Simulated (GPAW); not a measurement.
# CaMgAsO4F (Tilasite, C2/c): the F K absorption edge, part 2 of 2

What does one-electron theory with a core hole give for the F K edge of CaMgAsO4F (Tilasite, C2/c)?

GPAW 26.7.0; X-ray absorption from dipole matrix elements to empty bands, plane-wave PAW LDA.

So far. Step 2 (Ground state of the crystal): The mesh shows a gap of 4.33 eV, so the hole is first treated in a charged cell, without the excited electron.

**4. Spectrum with FCH, F atom 7**

The holes are 5.6 Å apart. In GPAW the data set carries the hole's charge, so charge=0 means a charged cell and charge=-1 a neutral one. The excited electron is left out and a uniform background balances the charge. After the field has converged, empty bands are computed with the density fixed and the dipole matrix elements are summed.

The absorber has 2 Mg at 1.91 Å and 1 Ca at 2.24 Å (distorted trigonal planar, site symmetry 2).

xas.py reads:

```python
import numpy as np
from ase import Atoms
from ase.parallel import parprint, paropen
from gpaw import GPAW, PW, FermiDirac, Mixer, MixerDif, setup_paths
from gpaw.test import gen
setup_paths.insert(0, '.')
gen('F', name='fch1s', xcname='LDA', corehole=(1, 0, 1), write_xml=True)
from gpaw.mpi import world
world.barrier()

atoms = Atoms('As2Ca2Mg2F2O8',
    cell=[[3.3405, -4.475, 0],
     [3.3405, 4.475, 0],
     [-2.76476701, 0, 6.48177817]],
    scaled_positions=[[0.3205, 0.6795, 0.25],
     [0.6795, 0.3205, 0.75],
     [0.6678, 0.3322, 0.25],
     [0.3322, 0.6678, 0.75],
     [0, 0, 0],
     [0, 0, 0.5],
     [0.9181, 0.0819, 0.25],
     [0.0819, 0.9181, 0.75],
     [0.6716, 0.1014, 0.8795],
     [0.8986, 0.3284, 0.6205],
     [0.3284, 0.8986, 0.1205],
     [0.1014, 0.6716, 0.3795],
     [0.6141, 0.7417, 0.4229],
     [0.2583, 0.3859, 0.0771],
     [0.3859, 0.2583, 0.5771],
     [0.7417, 0.6141, 0.9229]],
    pbc=True)
atoms.calc = calc = GPAW(legacy_gpaw=True, mode=PW(500, force_complex_dtype=True), xc='LDA', setups={6: 'fch1s'},
    kpts={'size': (3, 3, 3), 'gamma': True}, occupations=FermiDirac(0.02),
    charge=0, mixer=Mixer(0.1, 5, 50), maxiter=150,
    convergence={'density': 0.0001, 'eigenstates': 1e-6}, txt='scf.txt')
energy = atoms.get_potential_energy() + calc.get_reference_energy()
ef = calc.get_fermi_level()
out = dict(energy=energy, fermi=ef, forces=atoms.get_forces().tolist())
parprint(f'all-electron energy {energy:.4f} eV, Fermi level {ef:.4f} eV')
ev = np.array([[calc.get_eigenvalues(k, s) for k in range(len(calc.get_ibz_k_points()))] for s in range(calc.get_number_of_spins())])
out['homo'], out['lumo'], out['counts'] = ev[ev < ef].max(), ev[ev > ef].min(), sorted(set((ev < ef).sum((0, 2)).tolist()))
out['filled'] = (ev[:, 0] < ef).sum(1).tolist()

from ase.units import Ha
from gpaw.xas import dipole_matrix_elements
nb = int(calc.get_number_of_electrons() / 2) + 118
top, nb = nb, nb + 8 + nb // 12
nscf = calc.fixed_density(kpts={'size': (4, 4, 3), 'gamma': True}, nbands=nb,
    convergence={'bands': top, 'eigenstates': 5e-3}, maxiter=60, txt='nscf.txt')
cell = atoms.cell.array
ops = [cell.T @ U.T @ np.linalg.inv(cell.T) for U in nscf.wfs.kd.symmetry.op_scc]
filled = [56]  # bands filled in the ground state, by spin
E = np.arange(-6, 34, 0.1)
fwhm = np.interp(E, [4, 25], [0.9, 3.5])
Y, X, zero, highest = 0, 0, 1e9, 1e9
for spin in range(nscf.get_number_of_spins()):
    wfs = nscf.wfs
    mine = wfs.bd.get_slice()  # this rank's bands
    A = dipole_matrix_elements(wfs.setups[6])
    eps = np.zeros((wfs.kd.nibzkpts, nb))
    d = np.zeros((3, A.shape[1], wfs.kd.nibzkpts, nb), complex)
    for kpt in wfs.kpt_u:
        if kpt.s == spin and 6 in kpt.P_ani:
            eps[kpt.k, mine] = kpt.eps_n * Ha
            d[:, :, kpt.k, mine] = (kpt.weight * wfs.nspins / 2) ** 0.5 * np.inner(A, kpt.P_ani[6])
    world.sum(eps)
    world.sum(d)
    T = np.einsum('amkn,bmkn->abkn', d, d.conj()).real
    T = sum(np.einsum('ai,ijkn,bj->abkn', R, T, R) for R in ops) / len(ops)
    empty = np.ones_like(eps, bool) & (np.arange(nb) >= filled[spin])
    zero, highest = min(zero, eps[empty].min()), min(highest, eps[:, top - 1].min())
    lines = [(eps, T, empty)] if spin == 0 else lines + [(eps, T, empty)]
for eps, T, empty in lines:
    f = np.einsum('aakn->akn', T).reshape(3, -1)
    x = eps.ravel() - zero
    w = np.interp(x, E, fwhm) / 2.35482
    g = np.exp(-0.5 * ((E[:, None] - x) / w) ** 2) / (w * (2 * np.pi) ** 0.5)
    Y = Y + (f * empty.ravel()) @ g.T
    X = X + (f * ~empty.ravel()) @ g.T
out.update(E=E.round(2).tolist(), xas=Y.tolist(), xes=X.tolist(), zero=zero, valid=highest - zero, nk=len(eps), nb=nb)
for i in range(0, len(E), 10):
    parprint(f'{E[i]:7.2f}', *(f'{v:10.3e}' for v in Y[:, i]))
import json
with paropen('out.json', 'w') as f:
    json.dump(out, f)
```

Run with:

```console
$ OMP_NUM_THREADS=1 mpirun -n 4 gpaw python xas.py
```

Numbers of over 12 decimals in the logs are rounded to 6 here.

The program printed:

```text
Input parameters:
  convergence: {density: 0.0001,
                eigenstates: 1e-06}
  kpts: {gamma: True,
         size: (3, 3, 3)}
  maxiter: 150
  mixer: {backend: pulay,
          beta: 0.1,
          method: separate,
          nmaxold: 5,
          weight: 50}
  mode: {ecut: 500.0,
         force_complex_dtype: True,
         name: pw}
  occupations: {fixmagmom: False,
                name: fermi-dirac,
                width: 0.02}
  setups: {6: fch1s}

Initialize ...

[... PAW data sets ...]

Reference energy: -191544.962628  # eV

Spin-paired calculation

[... convergence settings ...]
Symmetries present (total): 1
  [... symmetry matrices ...]

27 k-points: 3 x 3 x 3 Monkhorst-Pack grid
14 k-points in the irreducible part of the Brillouin zone
       k-points in crystal coordinates                weights
   0:     0.00000000    0.00000000    0.00000000          1/27
   1:     0.00000000    0.00000000    0.33333333          2/27
   2:     0.00000000    0.33333333   -0.33333333          2/27
   3:     0.00000000    0.33333333    0.00000000          2/27
   4:     0.00000000    0.33333333    0.33333333          2/27
   5:     0.33333333   -0.33333333   -0.33333333          2/27
   6:     0.33333333   -0.33333333    0.00000000          2/27
   7:     0.33333333   -0.33333333    0.33333333          2/27
   8:     0.33333333    0.00000000   -0.33333333          2/27
   9:     0.33333333    0.00000000    0.00000000          2/27
          ...
  13:     0.33333333    0.33333333    0.33333333          2/27

Wave functions: Plane wave expansion
  Cutoff energy: 500.000 eV
  Number of coefficients (min, max): 4898, 4939
  Pulay-stress correction: 0.000000 eV/Ang^3 (de/decut=0.000000)
  Using FFTW library
  Wavefunction extrapolation:
    Improved wavefunction reuse through dual PAW basis

Occupation numbers: Fermi-Dirac:
  width: 0.0200  # eV

Eigensolver
   Davidson(niter=2)

Densities:
  Coarse grid: 30*30*40 grid
  Fine grid: 60*60*80 grid
  Total Charge: 1.000000

Density mixing:
  Method: separate
  Backend: pulay
  Linear mixing parameter: 0.1
  old densities: 5
  Width of damping distribution: 1.1
  Damping of long wavelength oscillations: 50

[... Hamiltonian set-up ...]
Number of atoms: 16
Number of atomic orbitals: 74
Number of bands in calculation: 72
Number of valence electrons: 112
Bands to converge: occupied

... initialized

Initializing position-dependent things.

Density initialized from atomic densities
Creating initial wave functions:
  72 bands from LCAO basis set

                  F
                 Oa

           O   As
         Mg   O   O  O
                 O  As
                       O
                  Ca
             Mg  F

Atomic positions and initial magnetic moments

Positions:
   0 As     2.649308    1.606525    1.620445    ( 0.0000,  0.0000,  0.0000)
   1 As     1.266925   -1.606525    4.861334    ( 0.0000,  0.0000,  0.0000)
   2 Ca     2.649308   -1.501810    1.620445    ( 0.0000,  0.0000,  0.0000)
   3 Ca     1.266925    1.501810    4.861334    ( 0.0000,  0.0000,  0.0000)
   4 Mg     0.000000    0.000000    0.000000    ( 0.0000,  0.0000,  0.0000)
   5 Mg    -1.382384    0.000000    3.240889    ( 0.0000,  0.0000,  0.0000)
   6 F      2.649308   -3.741995    1.620445    ( 0.0000,  0.0000,  0.0000)
[...]
13 O      1.938787    0.571010    0.499745    ( 0.0000,  0.0000,  0.0000)
  14 O      0.556403   -0.571010    3.740634    ( 0.0000,  0.0000,  0.0000)
  15 O      1.977446   -0.571010    5.982033    ( 0.0000,  0.0000,  0.0000)

Unit cell:
           periodic     x           y           z      points  spacing
  1. axis:    yes    3.340500   -4.475000    0.000000    30     0.1689
  2. axis:    yes    3.340500    4.475000    0.000000    30     0.1689
  3. axis:    yes   -2.764767    0.000000    6.481778    40     0.1620

  Lengths:   5.584314   5.584314   7.046800
  Angles:  103.573785 103.573785 106.518760

Effective grid spacing dv^(1/3) = 0.1753

iter:   1  -141.774501
iter:   2  -135.600901   -0.71  -0.93
iter:   3  -128.779577   -0.55  -1.04
iter:   4  -128.581423   -1.18  -1.38
iter:   5  -128.399228   -1.78  -1.62
iter:   6  -128.338877   -2.60  -2.12
iter:   7  -128.315409   -2.97  -2.45
iter:   8  -128.314076c  -3.80  -2.72
iter:   9  -128.312919c  -3.88  -2.93
iter:  10  -128.312572c  -5.00  -3.17
iter:  11  -128.312481c  -4.61  -3.43
iter:  12  -128.312496c  -5.03  -3.63
iter:  13  -128.312429c  -5.66  -3.63
iter:  14  -128.312427c  -6.44c -3.91
iter:  15  -128.312423c  -6.86c -3.99
iter:  16  -128.312421c  -7.16c -4.19c

Converged after 16 iterations.

Dipole moment: (0.314235, -0.691527, -0.736699) |e|*Ang

Energy contributions relative to reference atoms: (reference = -191544.962628)

Kinetic:       +112.493752
Potential:     -117.146257
External:        +0.000000
XC:            -123.148288
Entropy (-ST):   -0.000000
Local:           -0.511629
SIC:             +0.000000
--------------------------
Free energy:   -128.312421
Extrapolated:  -128.312421

Showing only first 2 kpts
 Kpt  Band  Eigenvalues  Occupancy
  0    54      2.97371    2.00000
  0    55      3.09674    2.00000
  0    56      7.13340    0.00000
  0    57      8.87975    0.00000

  1    54      2.93296    2.00000
  1    55      3.05330    2.00000
  1    56      7.82951    0.00000
[...]
Fermi level: 3.79078

Gap: 4.037 eV
Transition (v -> c):
  (s=0, k=0, n=55, [0.00, 0.00, 0.00]) -> (s=0, k=0, n=56, [0.00, 0.00, 0.00])
No difference between direct/indirect transitions

Forces in eV/Ang:
  0 As   -0.00000   -0.11433   -0.00000
  1 As   -0.00000    0.04442    0.00000
  2 Ca   -0.00000    2.23779    0.00000
  3 Ca    0.00000    0.11606    0.00000
  4 Mg    1.13181   -1.14862   -2.90667
  5 Mg   -1.13181   -1.14862    2.90667
  6 F     0.00000    0.01305   -0.00000
[...]
13 O    -0.96500   -0.77707   -0.25515
 14 O    -0.61613    0.87445   -0.98032
 15 O     0.61613    0.87445    0.98032
Scalar-relativistic atomic LDA calculation for F (Fluorine, Z=9)
Core hole in 1s state (1s occupation: 1.0)
300 radial gridpoints.
|------------------------------------------------|
|------------------------------------------------|
[... the atom generator's iteration count ...]

Energy contributions:
-------------------------
Kinetic:      +73.074518
XC:            -7.529720
Potential:   -138.883139
-------------------------
Total:        -73.338341

state      eigenvalue         ekin         rmax
-----------------------------------------------
1s^1.0 :   -27.508849    38.870947        0.112
2s^2.0 :    -1.877741     5.094802        0.712
2p^5.0 :    -1.212468     4.802793        0.605
-----------------------------------------------
(units: Bohr and Hartree)

Generating PAW setup
Kinetic energy of the core from tauc = 38.910803
Cutoffs:
rc(s)=1.200
rc(p)=1.200
rc(d)=1.200
rc(vbar)=1.080
rc(comp)=1.200
rc(nct)=1.200

Kinetic energy of the core states: 38.870947
Charge: 1.0
Core electrons: 1.0
Valence electrons: 7.0
Pseudo-core charge: 0.000102
Shape function alpha=6.944
Pseudo-electron charge 5.398325
state    eigenvalue         norm
--------------------------------
2s(2) :    -1.877741     1.039630
*s    :    -0.877741
2p(5) :    -1.212468     0.663793
*p    :    -0.212468
*d    :     0.000000
--------------------------------

Diagonalizing with gridspacing h=0.050

state   all-electron     PAW
-------------------------------
2s:      -1.877741    -1.879888
2p:      -1.212468    -1.215269
*d:                   -0.058611
*f:                   -0.013370
-------------------------------
all-electron energy -191673.2750 eV, Fermi level 3.7908 eV
[...]
31.00  3.231e-05  4.281e-05  2.382e-05
  32.00  3.023e-05  3.783e-05  2.674e-05
  33.00  2.871e-05  3.240e-05  2.896e-05
```

Elapsed: 1.9 min, on 4 MPI ranks of Intel Xeon Platinum 8488C (Sapphire Rapids), shared host; peak memory 0.54 GiB; 7.4 min of CPU time.

The F K spectrum, F atom 7, full core hole (charged cell) (energy from the lowest empty level; intensity scaled to a mean of 1 over the first 20 eV; polarised curves are means over the symmetry-equivalent atoms):

```csv
E (eV),isotropic,ε ∥ x,ε ∥ y,ε ∥ z
-2.0,0.00,0.00,0.00,0.00
-0.5,0.00,0.00,0.00,0.00
1.0,0.14,0.12,0.09,0.20
2.5,0.70,1.17,0.22,0.72
4.0,1.10,0.79,1.68,0.83
5.5,1.36,1.01,2.41,0.64
7.0,2.13,2.05,2.64,1.71
8.5,2.63,2.66,1.05,4.19
10.0,0.77,0.81,0.24,1.27
11.5,0.82,0.72,0.52,1.21
13.0,0.91,0.58,0.93,1.21
14.5,0.64,0.42,0.77,0.75
16.0,0.51,0.48,0.55,0.50
17.5,0.64,0.69,0.62,0.60
19.0,0.75,0.73,0.73,0.79
20.5,0.93,0.79,0.91,1.10
22.0,1.11,0.98,1.07,1.29
23.5,1.19,1.16,1.10,1.30
25.0,1.16,1.21,1.13,1.14
26.5,1.12,1.23,1.25,0.88
28.0,1.06,1.18,1.33,0.68
29.5,1.03,1.07,1.38,0.64
```

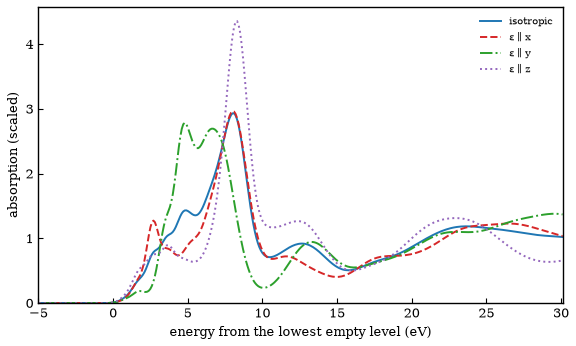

The F K edge, F atom 7, full core hole (charged cell): main maxima at 4.9, 8.0 and 23.7 eV.

Main maxima below 24 eV (height): 4.9 eV (1.43), 8.0 eV (2.93), 12.6 eV (0.92) and 23.7 eV (1.19). A K edge sees empty p states on the absorber.

The hole costs E(hole) − E(ground) = 683.33 eV, and the lowest empty level of the hole cell on the spectrum's mesh lies at 7.13 eV, which puts the zero at 690.46 eV. One term is added: -9.89 eV, since the hole is spin-paired here and a spin-polarised one costs that much less in the free atom (computed apart). The photon energy is then 680.57 eV. The functional and the charged cell's background leave an error in such absolute values: in the free atom LDA prices this hole 4.7 eV below PBE (computed apart), and PBE is itself good to a few eV.

**5. Excitation energy, F atom 7**

With the excited electron kept in the cell the system stays neutral, and the energy difference is an excitation energy by itself. In a small cell that electron takes up a good share of the lowest empty band, or all of one, which shifts the value from the true onset.

Changed against the first core-hole run: core hole to XCH, with the smearing that suits a partly filled band.

scf.py reads:

```python
import numpy as np
from ase import Atoms
from ase.parallel import parprint, paropen
from gpaw import GPAW, PW, FermiDirac, Mixer, MixerDif, setup_paths
from gpaw.test import gen
setup_paths.insert(0, '.')
gen('F', name='fch1s', xcname='LDA', corehole=(1, 0, 1), write_xml=True)
from gpaw.mpi import world
world.barrier()

atoms = Atoms('As2Ca2Mg2F2O8',
    cell=[[3.3405, -4.475, 0],
     [3.3405, 4.475, 0],
     [-2.76476701, 0, 6.48177817]],
    scaled_positions=[[0.3205, 0.6795, 0.25],
     [0.6795, 0.3205, 0.75],
     [0.6678, 0.3322, 0.25],
     [0.3322, 0.6678, 0.75],
     [0, 0, 0],
     [0, 0, 0.5],
     [0.9181, 0.0819, 0.25],
     [0.0819, 0.9181, 0.75],
     [0.6716, 0.1014, 0.8795],
     [0.8986, 0.3284, 0.6205],
     [0.3284, 0.8986, 0.1205],
     [0.1014, 0.6716, 0.3795],
     [0.6141, 0.7417, 0.4229],
     [0.2583, 0.3859, 0.0771],
     [0.3859, 0.2583, 0.5771],
     [0.7417, 0.6141, 0.9229]],
    pbc=True)
atoms.calc = calc = GPAW(legacy_gpaw=True, mode=PW(500, force_complex_dtype=True), xc='LDA', setups={6: 'fch1s'},
    kpts={'size': (3, 3, 3), 'gamma': True}, occupations=FermiDirac(0.04),
    charge=-1, mixer=Mixer(0.1, 5, 50), maxiter=150,
    convergence={'density': 0.0001, 'eigenstates': 1e-6}, txt='scf.txt')
energy = atoms.get_potential_energy() + calc.get_reference_energy()
ef = calc.get_fermi_level()
out = dict(energy=energy, fermi=ef, forces=atoms.get_forces().tolist())
parprint(f'all-electron energy {energy:.4f} eV, Fermi level {ef:.4f} eV')
ev = np.array([[calc.get_eigenvalues(k, s) for k in range(len(calc.get_ibz_k_points()))] for s in range(calc.get_number_of_spins())])
out['homo'], out['lumo'], out['counts'] = ev[ev < ef].max(), ev[ev > ef].min(), sorted(set((ev < ef).sum((0, 2)).tolist()))
out['filled'] = (ev[:, 0] < ef).sum(1).tolist()
import json
with paropen('out.json', 'w') as f:
    json.dump(out, f)
```

Run with:

```console
$ OMP_NUM_THREADS=1 mpirun -n 4 gpaw python scf.py
```

The program printed:

```text
Input parameters:
  charge: -1
  convergence: {density: 0.0001,
                eigenstates: 1e-06}
  kpts: {gamma: True,
         size: (3, 3, 3)}
  maxiter: 150
  mixer: {backend: pulay,
          beta: 0.1,
          method: separate,
          nmaxold: 5,
          weight: 50}
  mode: {ecut: 500.0,
         force_complex_dtype: True,
         name: pw}
  occupations: {fixmagmom: False,
[...]
2s(2) :    -1.877741     1.039630
*s    :    -0.877741
2p(5) :    -1.212468     0.663793
*p    :    -0.212468
*d    :     0.000000
--------------------------------

Diagonalizing with gridspacing h=0.050

state   all-electron     PAW
-------------------------------
2s:      -1.877741    -1.879888
2p:      -1.212468    -1.215269
*d:                   -0.058611
*f:                   -0.013370
-------------------------------
all-electron energy -191665.1168 eV, Fermi level 8.7165 eV
[key lines of the parts left out:]
Converged after 14 iterations.
Dipole moment: (0.277392, -0.681018, -0.650324) |e|*Ang
Free energy:   -120.157143
Fermi level: 8.71649
```

It took 32 s on 4 MPI ranks; peak memory 0.31 GiB.

The total-energy difference is 691.49 eV. With the free-atom term of -9.89 eV for this edge, the photon energy is 681.60 eV.

**6. Summary of results**

| Item | Value |
| --- | --- |
| absorber and edge | F K, atom 7 of the ground-state input (counted from 1) |
| surroundings | 2 Mg at 1.91 Å and 1 Ca at 2.24 Å (distorted trigonal planar, site symmetry 2) |
| highest intensity below 16 eV | 8.0 eV above the zero, height 2.93 |
| photon energy of the zero, with the added terms | 680.6 eV (raw 690.5 eV; LDA puts this hole about 5 eV below PBE, itself good to a few eV) |

What this shows: The F K edge of atom 7, with 2 Mg at 1.91 Å and 1 Ca at 2.24 Å (distorted trigonal planar, site symmetry 2), has its highest intensity of the first 16 eV at 8.0 eV above the zero, near 689 eV in photon energy (LDA puts this hole about 5 eV below PBE, itself good to a few eV), 2.9 times the mean level of the first 20 eV (Gaussian full width 0.9 eV up to 4 eV, rising linearly to 3.5 eV at 25 eV). The neutral-cell energy lies +1.0 eV from the charged-cell zero, a gap made of the charged-cell error and of where the added electron settles. At the F K edge of atom 7 polarisation matters most near 8.5 eV, where the curves differ by 3.1 on this scale. The holes are only 5.6 Å apart, so the shape is probably not converged with cell size; no larger cell was run here. The mesh is coarse (0.32 Å⁻¹ between points), so small maxima may be mesh ripples. The structure is a published determination, not relaxed.

[Banner, clock and machine lines of the logs are left out without a mark of their own.]

[Logs are printed without paths, hosts, clocks, repeated set-up lines and the standing remarks that a program may print on its own settings, such as how far it seeks lower states.]

[Hosts, paths, dates, database ids (printed as entryN), source tags and the programs' standing remarks are cut or masked in the printed files.]

[Lists of maxima count a maximum above −3 eV only where it reaches 4 % of the highest in the window and stands out from its surroundings by 2 % of it (1.5 % where it reaches 55 %); shoulders and weaker maxima are passed over, and of the rest the first, up to two pre-edge ones and the few strongest are named.]
